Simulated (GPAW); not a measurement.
# FeAs (Westerveldite): which magnetic order is lowest

A self-consistent run ends on one state, which hangs on the start. Several orders of FeAs (Westerveldite) are started in GPAW and their energies compared.

Program: GPAW 26.7.0. Level of theory: LDA; plane waves with GPAW's PAW setups, scalar-relativistic. Results are calculated unless marked as measured.

The experiments to compare with:

For FeAs, MnP-type (B31) orthorhombic (powder, earlier literature measurement), “Elucidation of the helical spin structure of FeAs” (2017, arxiv:1702.07660) quotes earlier work: moment (ordered moment per Fe in the helical state) 0.5 μB [Literature value from early powder refinement assuming a simple helix, a model later …].

The database entry behind the starting cell differs from later determinations by our own check (old inner coordinates), so it need not match the best structure at ambient conditions.

## (1) The structure

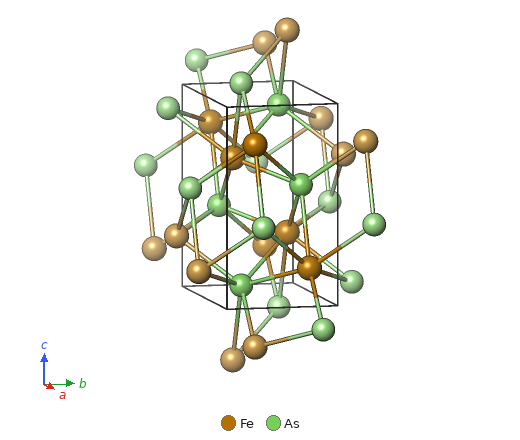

The cell as given, slightly off an axis (iron orange, arsenic green). Some periodic images of atoms are drawn too.

## (2) Run 1 (ferro ++++)

The parallel start comes first: it fits the smallest cell, keeps the most symmetry and shows whether parallel moments form.

File order1.py:

```python
import json
import numpy as np
from ase import Atoms
from ase.parallel import paropen, parprint
from gpaw import GPAW

atoms = Atoms(['Fe', 'Fe', 'Fe', 'Fe', 'As', 'As', 'As', 'As'],
    cell=[[5.439, 0.0, 0.0],
         [0.0, 3.373, 0.0],
         [0.0, 0.0, 6.028]],
    scaled_positions=[[0.99, 0.75, 0.19],
         [0.01, 0.25, 0.81],
         [0.51, 0.25, 0.69],
         [0.49, 0.75, 0.31],
         [0.8, 0.75, 0.58],
         [0.2, 0.25, 0.42],
         [0.7, 0.25, 0.08],
         [0.3, 0.75, 0.92]],
    pbc=True,
    magmoms=[2.8, 2.8, 2.8, 2.8, 0.0, 0.0, 0.0, 0.0])
atoms.calc = GPAW(mode={'name': 'pw', 'ecut': 550},
    xc='LDA',
    kpts={'size': (8, 8, 8), 'gamma': True},
    occupations={'name': 'fermi-dirac', 'width': 0.1},
    convergence={'density': 1e-05, 'energy': 1e-05},
    maxiter=200,
    symmetry={'tolerance': 1e-4},
    txt='order1.txt')
e = atoms.get_potential_energy(force_consistent=True)
res = {'free_energy': e, 'energy_sigma0': atoms.get_potential_energy(), 'fermi_energy': atoms.calc.get_fermi_level()}
res['moments'] = atoms.get_magnetic_moments().tolist()
res['total'] = atoms.get_magnetic_moment()
parprint('site moments (muB):', np.round(res['moments'], 3))
parprint(f"total moment: {res['total']:.3f} muB")
parprint(f'free energy: {e:.6f} eV')
atoms.calc.write('order1.gpw')
with paropen('results.json', 'w') as f:
    json.dump(res, f)
```

Command:

```bash
$ OMP_NUM_THREADS=1 mpirun -n 4 gpaw python order1.py > order1.log
```

Output:

```text
site moments (muB): [ 0.611  0.611  0.611  0.611 -0.028 -0.028 -0.028 -0.028]
total moment: 2.310 muB
free energy: -64.466275 eV

--- order1.txt ---
Input parameters:
  mode=PW(ecut=550),
  convergence={'density': 1e-05, 'energy': 1e-05},
  kpts=MonkhorstPack(size=(8, 8, 8), gamma=True),
  maxiter=200,
  occupations=Occupations(name='fermi-dirac', width=0.1),
  symmetry=Symmetry(tolerance=0.0001),
  xc=XC(name='LDA')

Diagonalizing LCAO Hamiltonian
Converting LCAO to pw mode
   .------------.
  /|  As        |
 * |            |
 |Fe         As |
 | |    Fe      |
 | |     Fe     |
 | |As         Fe
 | .------------.
 |/        As  /
 *------------*

Atoms  # Å, Bohr magnetons
|   | symbol |        x |        y |        z |    initial magnetic moments |
|---|--------|----------|----------|----------|-----------------------------|
| 0 |     Fe | 5.384610 | 2.529750 | 1.145320 | ( 0.0000,  0.0000,  2.8000) |
| 1 |     Fe | 0.054390 | 0.843250 | 4.882680 | ( 0.0000,  0.0000,  2.8000) |
| 2 |     Fe | 2.773890 | 0.843250 | 4.159320 | ( 0.0000,  0.0000,  2.8000) |
| 3 |     Fe | 2.665110 | 2.529750 | 1.868680 | ( 0.0000,  0.0000,  2.8000) |
| 4 |     As | 4.351200 | 2.529750 | 3.496240 | ( 0.0000,  0.0000,  0.0000) |
| 5 |     As | 1.087800 | 0.843250 | 2.531760 | ( 0.0000,  0.0000,  0.0000) |
| 6 |     As | 3.807300 | 0.843250 | 0.482240 | ( 0.0000,  0.0000,  0.0000) |
| 7 |     As | 1.631700 | 2.529750 | 5.545760 | ( 0.0000,  0.0000,  0.0000) |

Unit cell  # Å
| periodic |        x |        y |        z |  lengths |    angles |
|----------|----------|----------|----------|----------|-----------|
|      yes | 5.439000 | 0.000000 | 0.000000 | 5.439000 | 90.000000 |
|      yes | 0.000000 | 3.373000 | 0.000000 | 3.373000 | 90.000000 |
|      yes | 0.000000 | 0.000000 | 6.028000 | 6.028000 | 90.000000 |

Number of symmetries: 2

BZ-sampling:
  Number of BZ points: 512
  Number of IBZ points: 260

  Monkhorst-Pack size: [8, 8, 8]
  Monkhorst-Pack shift: [0.0625, 0.0625, 0.0625]

K-points  # in reciprocal-cell coordinates
|     |                                coordinates |     weight |
|-----|--------------------------------------------|------------|
|   0 | (  0.00000000,   0.00000000,   0.00000000) | 0.00195312 |
|   1 | (  0.00000000,   0.00000000,   0.12500000) | 0.00390625 |
|   2 | (  0.00000000,   0.00000000,   0.25000000) | 0.00390625 |
|   3 | (  0.00000000,   0.00000000,   0.37500000) | 0.00390625 |
|   4 | (  0.00000000,   0.00000000,   0.50000000) | 0.00195312 |
|   5 | (  0.00000000,   0.12500000,  -0.37500000) | 0.00390625 |
|   6 | (  0.00000000,   0.12500000,  -0.25000000) | 0.00390625 |
|   7 | (  0.00000000,   0.12500000,  -0.12500000) | 0.00390625 |
|   8 | (  0.00000000,   0.12500000,   0.00000000) | 0.00390625 |
|   9 | (  0.00000000,   0.12500000,   0.12500000) | 0.00390625 |
| ... |                                            |            |
| 259 | (  0.50000000,   0.50000000,   0.50000000) | 0.00195312 |

Plane wave coefficients: 3267
Cutoff: 550.0 eV

Spin-components: 2 (collinear spins)
Bands:           42
Projectors:      44
Spin-degeneracy: 1
Datatype:        complex128

Parallelization:
  kpt:    4
  domain: 1
  band:   1

Density:
  Valence electrons: 52.0
  Components: 2
  Grid points: [30 20 35]
  Charge: 0.0  # |e|

Potential:
  Grid points: [30 20 35]

species:
  Fe:
    name:    Iron
    Z:       26.0
    valence: 8
    core:    18
    charge:  0.0  # [|e|]
    compensation charges:
      type: gauss
      rc: 0.33  # [Å]
      lmax: 2
    cutoffs:
      filter: 2.06  # [Å]
      core: 2.67  # [Å]
    projectors
    | kind |    occ | energy [eV] | rcut [Å] |
    |------|--------|-------------|----------|
    |   4s |  2.000 |      -5.481 |    1.164 |
    |   4p |  0.000 |      -1.431 |    1.058 |
    |   3d |  6.000 |      -7.753 |    1.058 |
    |    s |        |      21.730 |    1.164 |
    |    p |        |      25.780 |    1.058 |
    |    d |        |      19.459 |    1.058 |

    Using partial waves for Fe as LCAO basis

  As:
    name:    Arsenic
    Z:       33.0
    valence: 5
    core:    28
    charge:  0.0  # [|e|]
    compensation charges:
      type: gauss
      rc: 0.33  # [Å]
      lmax: 2
    cutoffs:
      filter: 1.87  # [Å]
      core: 2.96  # [Å]
    projectors
    | kind |    occ | energy [eV] | rcut [Å] |
    |------|--------|-------------|----------|
    |   4s |  2.000 |     -14.691 |    1.058 |
    |   4p |  3.000 |      -5.342 |    1.058 |
    |    s |        |      12.520 |    1.058 |
    |    p |        |      21.869 |    1.058 |
    |    d |        |       0.000 |    1.058 |

    Using partial waves for As as LCAO basis

Reference energy: -383911.388778  # eV

eigensolver:
  PPCG
  Converge bands: occupied
  niter=2

density mixing:
  MSR1-Mixer
  Pratt-step length: 0.05
  Maximum mixing coefficient: 0.75
  Old densities: 10
  SVD Regularization: 0.005
  Good broyden scale: 1.0
  Trust region scale: 1.0
  Backstep threshold: 4.0
  History deletion threshold: 6.0
  Fourier metric: weight=20.0, sigma=0.015

occupation numbers:
  Fermi-Dirac:
    width: 0.1000  # eV

poisson solver:
  ecut: 4400.0  # eV

xc functional:
  name: None

convergence criteria:
- Maximum integral of absolute [dens]ity change: 1e-05 electrons / valence electron
- Maximum [total energy] change in last 3 cyles: 1e-05 eV / valence electron
- Maximum integral of absolute [eigenst]ate change: 4e-08 eV^2 / valence electron
maximum number of iterations: 200

SCF iterations
|iter     |      energy | eigst |  dens |  magmom |
|---------|-------------|-------|-------|---------|
|iter:   1|       0s |  -64.538131 | +0.71 |       | +11.2136|
|iter:   2|      31s |  -63.932367 | -0.96 | -0.70 | +10.9583|
|iter:   3|      61s |  -63.582903 | -1.34 | -0.80 |  +9.8755|
|iter:   4|      92s |  -63.743116 | -1.77 | -0.98 |  +8.1743|
|iter:   5|     122s |  -64.065773 | -2.09 | -1.24 |  +6.0399|
|iter:   6|     153s |  -65.930743 | -1.41 | -1.41 |  +5.4484|
|iter:   7|     184s | -105.013506 | +0.18 | -0.87 |  +6.0611|
|iter:   8|     215s | -154.893969 | +1.10 | -0.32 |  +6.3306|
|iter:   9|     245s |  -74.795635 | +0.85 | -0.24 |  +6.9303|
|iter:  10|     276s |  -64.126904 | -0.59 | -0.58 |  +5.2339|
[... 11 iterations left out ...]
|iter:  22|     646s |  -64.323425 | -3.42 | -2.33 |  +2.3189|
|iter:  23|     677s |  -64.323311 | -3.33 | -2.58 |  +2.2836|
|iter:  24|     708s |  -64.323060c| -3.96 | -2.58 |  +2.2899|
|iter:  25|     739s |  -64.323342c| -4.47 | -2.87 |  +2.3080|
|iter:  26|     770s |  -64.323693 | -5.18 | -3.03 |  +2.3037|
|iter:  27|     801s |  -64.323783c| -5.84 | -3.41 |  +2.3050|
|iter:  28|     831s |  -64.323807c| -6.47 | -3.81 |  +2.3084|
|iter:  29|     862s |  -64.323809c| -7.09 | -4.29 |  +2.3094|
|iter:  30|     883s |  -64.323811c| -7.52c| -4.81 |  +2.3096|
|iter:  31|     897s |  -64.323811c| -7.74c| -5.46c|  +2.3097|

Converged in 31 steps
Energy contributions relative to reference atoms: (reference = -383911.388778)

Energy contributions:
  Kinetic:          62.217280
  Coulomb:         -52.305299
  Zero:              0.152040
  External:          0.000000
  Xc:              -74.245367
  Entropy:          -0.284929
  Spinorbit:         0.000000
  ----------------------------
  Free energy:     -64.466275
  Extrapolated:    -64.323811

dipole moment: (-0.000135, -0.000083, -0.000149)  # |e|*Ang

Total magnetic moment: (0.000000, 0.000000, 2.309657)

Local magnetic moments
|        x |        y |         z |
|----------|----------|-----------|
| 0.000000 | 0.000000 |  0.611279 |  # Fe   0
| 0.000000 | 0.000000 |  0.611279 |  # Fe   1
| 0.000000 | 0.000000 |  0.611258 |  # Fe   2
| 0.000000 | 0.000000 |  0.611258 |  # Fe   3
| 0.000000 | 0.000000 | -0.027856 |  # As   4
| 0.000000 | 0.000000 | -0.027856 |  # As   5
| 0.000000 | 0.000000 | -0.027857 |  # As   6
| 0.000000 | 0.000000 | -0.027857 |  # As   7

Fermi level: 9.690
Eigenvalues  # (at kpt = [0.000, 0.000, 0.000])
| band index |      eig [eV] | occ [0-1] |      eig [eV] | occ [0-1] |
|------------|---------------|-----------|---------------|-----------|
|          0 |        -4.704 |     1.000 |        -4.711 |     1.000 |
|        ... |               |           |               |           |
|         19 |         8.449 |     1.000 |         8.931 |     0.999 |
|         20 |         8.505 |     1.000 |         9.040 |     0.998 |
|         21 |         8.506 |     1.000 |         9.075 |     0.998 |
|         22 |         8.674 |     1.000 |         9.112 |     0.997 |
|         23 |         8.841 |     1.000 |         9.303 |     0.980 |
|         24 |         9.037 |     0.999 |         9.554 |     0.796 |
|         25 |         9.127 |     0.996 |         9.595 |     0.721 |
|         26 |         9.263 |     0.986 |         9.826 |     0.203 |
|         27 |         9.649 |     0.600 |        10.197 |     0.006 |
|         28 |        10.350 |     0.001 |        10.753 |     0.000 |
|         29 |        10.878 |     0.000 |        11.324 |     0.000 |
|         30 |        12.282 |     0.000 |        12.389 |     0.000 |
|         31 |        12.419 |     0.000 |        12.517 |     0.000 |
|         32 |        12.595 |     0.000 |        12.681 |     0.000 |
|         33 |        13.037 |     0.000 |        13.241 |     0.000 |
|         34 |        13.155 |     0.000 |        13.423 |     0.000 |
|        ... |               |           |               |           |
|         41 |        18.386 |     0.000 |        18.524 |     0.000 |

No gap
No difference between direct/indirect transitions
```

It took 16 min on 4 MPI ranks of Arm Neoverse V1, shared host; peak memory 2.2 GiB.

Spin moment in the augmentation sphere by atom:

```
atom  spin moment in the augmentation sphere (μB)
 Fe1                                        0.611
 Fe2                                        0.611
 Fe3                                        0.611
 Fe4                                        0.611
 As5                                       -0.028
 As6                                       -0.028
 As7                                       -0.028
 As8                                       -0.028
```

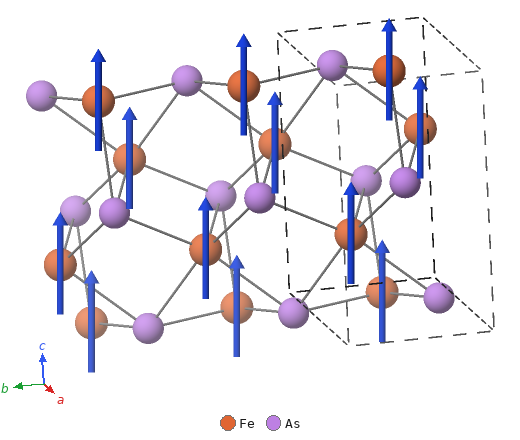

Spin moment in the augmentation sphere as arrows, the longest 0.611 μB. Up and down stand for the sign. Arrows give size and sign along the axis of quantisation, drawn up and down the page. 1×3×1 cells are drawn.

This step gave:

```
magnetization : 2.310 μB
final state   : ferromagnetic
```

After 31 cycles the largest moment stands at 0.611 μB.

(Part 1 of 2 ends here.)

[Logs and program files are shortened in this print: banners, set-up blocks, solver, clock and traceback lines can be left out without a mark of their own.]

[Logs are printed without paths, hosts, clocks, repeated set-up lines and the standing remarks that a program may print on its own settings, such as how far it seeks lower states.]

[Hosts, paths, dates, database ids (printed as entryN), source tags and the programs' standing remarks are cut or masked in the printed files.]

[Where a cell is said to come from a database of computed structures, the database is the Materials Project.]
